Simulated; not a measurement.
**Bands by layer and vacuum level of monolayer T-NbTe2**

Wanted: the bands by layer, the work function or ionisation potential, and valence spectra of monolayer T-NbTe2. The plain 1×1 cell leaves out the charge-density wave that the real sheet forms.

Calculated with an electronic-structure code; DFT, PBEsol, plane-wave PAW, default files, scalar-relativistic, in the first sound run; inputs show where later runs differ.

### Step 1. Starting point

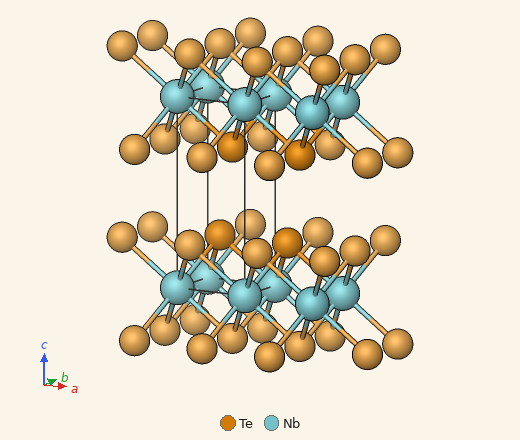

The cell as given, slightly off an axis (tellurium orange, niobium teal). 2×1×1 cells are drawn. Some periodic images of atoms are drawn too.

### Step 2. The crystal that the slab is cut from

The crystal itself, as given and without relaxation, is the reference for what the surface changes.

The input, input.yaml:

```yaml
crystal:
  lattice:
    - [3.7204640793, 0.0, 0.0]
    - [-1.8602320396, 3.2220164065, 0.0]
    - [0.0, 0.0, 7.1482664684]
  atoms:
    - { symbol: Te, position: [0.3333333333, 0.6666666667, 0.25436777] }
    - { symbol: Te, position: [0.6666666667, 0.3333333333, 0.74563223] }
    - { symbol: Nb, position: [0.0, 0.0, 0.0] }
kpoints:
  mp_grid: { grid: [6, 6, 4] }
scf:
  occupations: { method: fermi_dirac, width: 0.05 }
  n_extra_bands: 4
hamiltonian:
  xc: pbesol
  pseudopotentials: { kind: paw }
output:
  forces: true
  stress: true
```

Started as:

```sh
> dft run input.yaml --threads 2 --pin off --max-ram 4096MiB --backend cpu --events-out ev --progress --plain --runs-dir out
```

Numbers of over 12 decimals in the logs are rounded to 6 here.

The log of the run:

```text
scf.n_extra_bands = 4 over 23 filled bands (N_el = 45.0): the run solves 27 bands
Engine: dft, aarch64-unknown-linux-gnu
Pseudopotentials: kind: paw
Pseudopotential: Te, paw, valence charge 16, recommended cutoff 420 eV (normal), Te.paw
Pseudopotential: Nb, paw, valence charge 13, recommended cutoff 420 eV (normal), Nb.paw
Functional definition: PBEsol
  exchange = pbesol_x
  correlation = pbesol_c
Crystal: 3 atoms, lattice volume = 85.689 Å³
Basis set: ecut = 420 eV, 1703 PW (Γ), exchange–correlation on 50×50×96 points (8 copies of the dense FFT grid, shifted against one another)
Bands: 27, of which v1, the nominal top of the filled ones, is band 23 counted from 1 (22 counted from 0)
Symmetry: 12 space group operations
Space group: P-3m1 (ITA 164), of the structure as read, at distance tolerance 4.4e-5 Å
k-points: 24 of 144
Non-local potential: Te, projectors of the file, l = 0: 2, l = 1: 2, l = 2: 2, l = 3: 2
Non-local potential: Nb, projectors of the file, l = 0: 3, l = 1: 2, l = 2: 2, l = 3: 1
PAW form: soft (Blöchl's): semilocal exchange-correlation on the pseudo side does not see the compensation charge
PAW frozen core: Te, regenerated for the run's functional, and the local potential with it (the file was generated under x = pbe(κ = 0.804, μ = 0.219515), c = pbe(β = 0.066725))
PAW frozen core: Nb, regenerated for the run's functional, and the local potential with it (the file was generated under x = pbe(κ = 0.804, μ = 0.219515), c = pbe(β = 0.066725))
PAW one-centre angular grid: Te, 590 points (default); XC on 64 Gauss nodes
PAW one-centre angular grid: Nb, 590 points (default); XC on 64 Gauss nodes
Initial density: superposition of atomic densities (neutral atoms: chi_scale 0, normalization atom), corrected by the library's trained network
Initial wavefunctions: pseudopotential atomic-orbital guess
Functional: x = pbesol(κ = 0.804, μ = 0.123457), c = pbesol(β = 0.046)
SCF iter   1: F=—  HF=-18299.733234 eV  |F-HF|=—  |Δ(HF+E_count)|=         —  Δρ=3.30e-3  dr2=1.18e-2  ethr=1.77e-3  ⟨swp⟩=6.3  Hψ=2924  notcnv=0
preconditioner: auto → LDOS  [metal: Δε(μ)=0.056 eV  Ē_g=6.640 eV  σ=0.050 eV  W_gap=0.27  n_scr=22 (ndim 8)  ℏωp=16.5 eV  f_vac=0.034  D(μ)=3.51/eV (n_scr^D=36)  β→1.0]
SCF iter   2: F=—  HF=-18299.730399 eV  |F-HF|=—  |Δ(HF+E_count)|=   2.83e-3  Δρ=1.02e-3  dr2=9.43e-4  ethr=2.62e-5  ⟨swp⟩=2.0  Hψ=1185  notcnv=0
SCF iter   3: F=—  HF=-18299.730300 eV  |F-HF|=—  |Δ(HF+E_count)|=   9.89e-5  Δρ=4.08e-4  dr2=2.20e-4  ethr=2.09e-6  ⟨swp⟩=2.0  Hψ=1192  notcnv=0
SCF iter   4: F=—  HF=-18299.730247 eV  |F-HF|=—  |Δ(HF+E_count)|=   5.36e-5  Δρ=1.02e-4  dr2=9.78e-6  ethr=4.89e-7  ⟨swp⟩=2.0  Hψ=1160  notcnv=0
SCF iter   5: F=—  HF=-18299.730247 eV  |F-HF|=—  |Δ(HF+E_count)|=   3.19e-7  Δρ=3.29e-5  dr2=1.34e-6  ethr=2.17e-8  ⟨swp⟩=2.0  Hψ=1167  notcnv=0
SCF iter   6: F=—  HF=-18299.730247 eV  |F-HF|=—  |Δ(HF+E_count)|=   1.30e-7  Δρ=1.08e-5  dr2=1.44e-7  ethr=2.97e-9  ⟨swp⟩=2.0  Hψ=1048  notcnv=0
SCF iter   7: F=-18299.730247 eV  HF=-18299.730247 eV  |F-HF|=9.46e-11  |Δ(HF+E_count)|=   1.74e-8  Δρ=2.74e-6  dr2=5.20e-9  ethr=2.22e-10  ⟨swp⟩=4.8  Hψ=2120  notcnv=0
SCF 1 converged in 7 iterations: F = -18299.730247 eV  dr2 = 5.20e-9
  greatest PAW one-centre occupation: 0.998 electrons in one spin orbital (limit 2), on the Te atom at site 1 (counted from 0), in its partial waves of l = 2
SCF converged after 7 iterations
Free energy (F): -18299.730247 eV
Harris-Foulkes:  -18299.730247 eV  (|F-HF|=9.46e-11)
Internal energy: -18299.703348 eV  (E = F + TS)
E sigma→0 (E₀):  -18299.716798 eV
Entropy (-TS):   -0.026899 eV (-8.966 meV/atom)
Fermi energy:    10.573756 eV
--- Per-component energies (eV) ---
  E_band       = -637.006609
  E_kinetic    = 753.619391
  E_local      = -3713.180793  (includes V_loc(G=0)·N_el)
  E_nonlocal   = -493.642858
  E_hartree    = 2052.818702
  E_xc         = -420.182811
  E_vxc        = -419.510204  (∫ρ·V_xc dr)
  E_paw        = -12187.732471  (= ΣΔE_a)
  E_vpaw       = -869.926375  (= ΣTr[D̂ρ^β])
  E_aug_tail   = -0.000336  (compensation charges beyond the density's cutoff)
  E_ewald      = -4292.340511
  E_core_change = 0.938339  (= ΣΔE_core)
  E_smearing   = -0.026899  (= −TS)
  E_closure    = -0.000000  (closes the sum)
  Σ components = -18299.730247   (vs F -18299.730247, Δ=0.00e0)
--- Forces (eV/Å), atoms counted from 1 ---
  atom   1  Te    -0.00000000    -0.00000000    -0.13869818
  atom   2  Te     0.00000000     0.00000000     0.13869818
  atom   3  Nb     0.00000000     0.00000000     0.00000000
  max |Σ_I F_I| component: 1.16e-18 eV/Å
--- Stress (GPa, compression-positive) ---
       -3.954939       0.000000      -0.000000
        0.000000      -3.954939      -0.000000
       -0.000000      -0.000000      -2.403998
  P = ⅓ Tr σ = -3.4380 GPa (-34.380 kbar)
```

The job ended after 1.3 s (2 threads of Arm Neoverse V2, shared host; peak memory 0.37 GiB; 2.5 s of CPU time).

Reading the cycles: dr2 is the Hartree energy of the density residual (eV), the measure of convergence; HF is the Harris–Foulkes estimate of the energy, which meets the free energy F at convergence.

Numbers from this step:

```yaml
free_energy: -18299.7302 eV
energy_at_zero_smearing: -18299.7168 eV
smearing_term_ts: 0.02690 eV
fermi_energy: 10.57 eV
symmetry_operations: 12
pressure: -3.438 GPa
```

At this lattice the functional leaves a pressure of -3.4 GPa, which narrows the bands against the functional's own equilibrium.

The run ends at a pressure of -3.44 GPa, with forces up to 0.14 eV/Å.

### Step 3. Relaxation

System of this step: NbTe2. The cell holds 3 atoms: 2 Te and 1 Nb. Its edges and angles: a = 3.720 Å, b = 3.720 Å, c = 18.637 Å, α = 90.0°, β = 90.0°, γ = 120.0°. It derives from NbTe2. How the cell was made: sheets cut from a layered crystal; 1 sheet. Regions: L1, 1 atom (1 Te); L2, 1 atom (1 Nb); L3, 1 atom (1 Te). Vacuum lies along c.

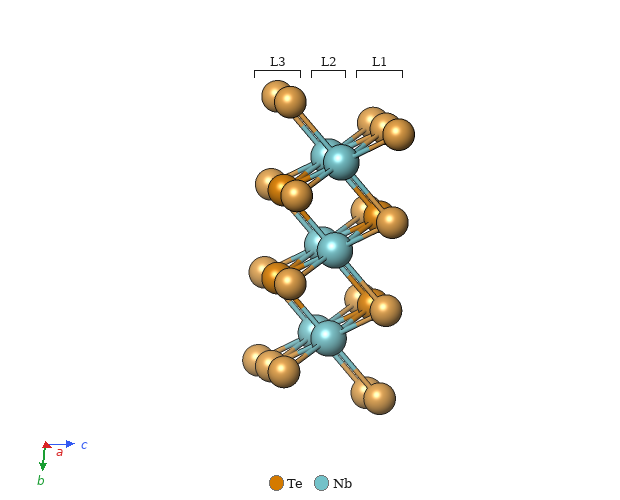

The cell of this step (tellurium orange, niobium teal). 1×2×1 cells are drawn. Some periodic images of atoms are drawn too.

The cut or typed positions aren't at rest, and spectra shift with geometry, so the relaxation comes first. A dispersion term is on.

The input, input.yaml:

```yaml
crystal:
  lattice:
    - [3.720464079, 0.0, 0.0]
    - [-1.86023204, 3.222016407, 0.0]
    - [0.0, 0.0, 18.6365772019]
  atoms:
    - { symbol: Te, position: [0.333333333, 0.666666667, 0.597565587] }
    - { symbol: Nb, position: [0.0, 0.0, 0.5] }
    - { symbol: Te, position: [0.666666667, 0.333333333, 0.402434413] }
kpoints:
  mp_grid: { grid: [12, 12, 1] }
scf:
  occupations: { method: fermi_dirac, width: 0.05 }
  n_extra_bands: 8
hamiltonian:
  xc: pbesol
  pseudopotentials: { kind: paw }
  dispersion: d3bj
output:
  forces: true
  write_potential: true
  volumetric_format: []
relax:
  f_tol: 0.03
  max_steps: 45
```

The log of the run:

```text
[...]
Crystal: 3 atoms, lattice volume = 223.404 Å³
Basis set: ecut = 420 eV, 4395 PW (Γ), exchange–correlation on 50×50×250 points (8 copies of the dense FFT grid, shifted against one another)
Bands: 31, of which v1, the nominal top of the filled ones, is band 23 counted from 1 (22 counted from 0)
Symmetry: 12 space group operations
[...]
k-points: 19 of 144
[...]
SCF iter   1: F=—  HF=-18300.595743 eV  |F-HF|=—  |Δ(HF+E_count)|=         —  Δρ=1.94e-3  dr2=6.89e-3  ethr=1.77e-3  ⟨swp⟩=8.8  Hψ=3022  notcnv=0  defer=7
[...]
SCF iter   6: F=-18300.595220 eV  HF=-18300.595220 eV  |F-HF|=4.05e-7  |Δ(HF+E_count)|=   1.32e-6  Δρ=9.12e-6  dr2=6.71e-7  ethr=5.95e-9  ⟨swp⟩=8.3  Hψ=4205  notcnv=0
SCF 1 converged in 6 iterations: F = -18300.595220 eV  dr2 = 6.71e-7
[...]
relax step   1: F+E_penalty+E_count = -18300.59521954 eV  Δ(F+E_penalty+E_count) = +0.000e0 eV  max|allowed force component| = 3.066e-1 eV/Å  Δτ_max = 0.0000 Å  (6 SCF iters, dr2 threshold 2.25e-5 eV, accepted)
[...]
iter 1 solved again at ethr=1.14e-4 eV; its pass at ethr=3.10e-3 eV (dr2=5.13e-2 eV) is discarded
SCF iter   1: F=—  HF=-18300.576682 eV  |F-HF|=—  |Δ(HF+E_count)|=         —  Δρ=3.38e-3  dr2=6.11e-2  ethr=1.14e-4  ⟨swp⟩=1.9  Hψ=2329  notcnv=0  defer=31
eigensolver tolerance schedule calibrated: the retry pair's looser diagonalisation under-reported the residual by θ = 0.16 (0.11/decade); ethr = c·dr2/N_el runs at the constant in force after the calibration composes with the one it found (an armed cap, an earlier calibration), c = 8.1e-2
[...]
SCF iter   2: F=—  HF=-18300.569915 eV  |F-HF|=—  |Δ(HF+E_count)|=   6.77e-3  Δρ=1.83e-3  dr2=1.11e-2  ethr=1.10e-4  ⟨swp⟩=2.6  Hψ=826  notcnv=0  defer=31
[...]
SCF iter   5: F=-18300.568327 eV  HF=-18300.568326 eV  |F-HF|=6.68e-7  |Δ(HF+E_count)|=   6.74e-6  Δρ=4.17e-5  dr2=2.86e-6  ethr=1.05e-8  ⟨swp⟩=10.7  Hψ=4509  notcnv=0
SCF 2 converged in 5 iterations: F = -18300.568327 eV  dr2 = 2.86e-6
relax step   2: F+E_penalty+E_count = -18300.56832662 eV  Δ(F+E_penalty+E_count) = +2.689e-2 eV  max|allowed force component| = 6.417e-1 eV/Å  Δτ_max = 0.0864 Å  (5 SCF iters, dr2 threshold 5.87e-6 eV, rejected (line search))
SCF iter   1: F=—  HF=-18300.608280 eV  |F-HF|=—  |Δ(HF+E_count)|=         —  Δρ=2.41e-3  dr2=3.46e-2  ethr=6.36e-4  ⟨swp⟩=4.2  Hψ=1509  notcnv=0  defer=32
[...]
SCF iter   7: F=-18300.604262 eV  HF=-18300.604262 eV  |F-HF|=7.69e-9  |Δ(HF+E_count)|=   1.05e-7  Δρ=1.25e-6  dr2=5.28e-9  ethr=2.22e-10  ⟨swp⟩=9.9  Hψ=3457  notcnv=0
SCF 3 converged in 7 iterations: F = -18300.604262 eV  dr2 = 5.28e-9
relax step   3: F+E_penalty+E_count = -18300.60426181 eV  Δ(F+E_penalty+E_count) = -9.042e-3 eV  max|allowed force component| = 2.287e-2 eV/Å  Δτ_max = 0.0273 Å  (7 SCF iters, accepted)
NSCF: frozen V_eff on 19 k-points
the band table was solved once a step of the walk had ended and its energy, with any forces and stress, was formed, with the checks that follow a solve (3959 applications of the Hamiltonian). They found nothing against the state; the energy, forces and stress were not computed again (output.eigenvalues in the input reference)
WARN: The output density's exchange-correlation potential varies sharply where the density is thin. Do not read a vacuum level from v_tot or v_xc, or from such a field of the output density. On a cell that repeats whose density bears no net charge and no dipole along the vacuum's axis use v_es (v_loc + v_h of the components); under efield.dipole_correction with no amplitude use v_es + v_field, which holds any externa [...]
SCF converged after 7 iterations
Free energy (F): -18300.604262 eV
[...]
Internal energy: -18300.583269 eV  (E = F + TS)
E sigma→0 (E₀):  -18300.593766 eV
Entropy (-TS):   -0.020993 eV (-6.998 meV/atom)
Fermi energy:    1.110892 eV
[...]
--- Forces (eV/Å), atoms counted from 1 ---
  atom   1  Te     0.00000000    -0.00000000    -0.02286774
  atom   2  Nb     0.00000000    -0.00000000     0.00000000
  atom   3  Te    -0.00000000     0.00000000     0.02286774
  max |Σ_I F_I| component: 3.47e-18 eV/Å
--- Band table (eV; the first three rows and the last of 19) ---
  k-point 0: bands = [... 19 lower, -0.6843, 1.1313, 1.1605, 1.1605, 2.0865, 2.0865, 4.9426, 4.9426, ... 4 higher]
  k-point 1: bands = [... 19 lower, -0.3559, 0.6542, 0.8998, 1.1144, 2.1106, 2.3076, 4.4046, 4.8268, ... 4 higher]
  k-point 2: bands = [... 19 lower, -0.5541, -0.0343, 0.5121, 0.9981, 2.2111, 2.5678, 3.7506, 4.6472, ... 4 higher]
  k-point 18: bands = [... 19 lower, -1.6865, -1.3741, -1.3741, 2.2187, 2.2684, 2.2684, 4.2051, 4.2051, ... 4 higher]
--- Relaxed structure (3 steps of the walk, 2 accepted, 0 SCFs on fresh bases) ---
  F+E_penalty+E_count = -18300.60426181 eV   max|allowed force component| = 2.287e-2 eV/Å
  atoms:
    - { symbol: Te, position: [0.333333, 0.666667, 0.596102] }
    - { symbol: Nb, position: [0, 0, 0.500000] }
    - { symbol: Te, position: [0.666667, 0.333333, 0.403898] }
```

Wall time 7.8 s (2 threads); peak memory 0.51 GiB; 15 s of CPU time.

Step by step:

```
step  energy less that of the first step (eV)  largest force component (eV/Å)
   1                                   0.0000                          0.3066
   2                                   0.0269                          0.6417
   3                                  -0.0090                          0.0229
```

Relaxation step 2 was tried and not accepted.

The run keeps the 12 symmetry operations that it works with, so distortions that break them were not tested.

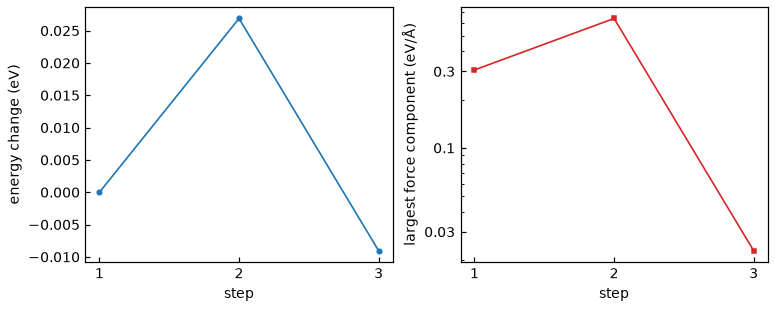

Energy and largest force along the relaxation.

The atoms that moved most (Å):

| atom | dx | dy | dz | length |
| --- | --- | --- | --- | --- |
| Te3 | 0.000 | 0.000 | 0.027 | 0.027 |
| Te1 | 0.000 | 0.000 | -0.027 | 0.027 |

The relaxed structure:

```xyz
3
Lattice="3.7205 0.0000 0.0000 -1.8602 3.2220 0.0000 0.0000 0.0000 18.6366" Properties=species:S:1:pos:R:3
Te    0.0000    2.1480   11.1093
Nb    0.0000    0.0000    9.3183
Te    1.8602    1.0740    7.5273
```

This step gave:

- free energy: -18300.6043 eV
- energy at zero smearing: -18300.5938 eV
- smearing term TS: 0.02099 eV
- Fermi energy: 1.111 eV
- work function, upper face: 4.711 eV
- work function, lower face: 4.711 eV

The relaxation ends 3.0 meV an atom lower, with a largest force component of 0.023 eV/Å.

(Part 1 of 3 ends here.)

[Logs are printed without paths, hosts, clocks, repeated set-up lines and the standing remarks that a program may print on its own settings, such as how far it seeks lower states.]

[Hosts, paths, dates, database ids (printed as entryN), source tags and the programs' standing remarks are cut or masked in the printed files.]

[Maps of the electrostatic potential energy from the program leave out the sawtooth potential of an applied field or a dipole correction, so their vacuum need not be flat; work functions include it.]
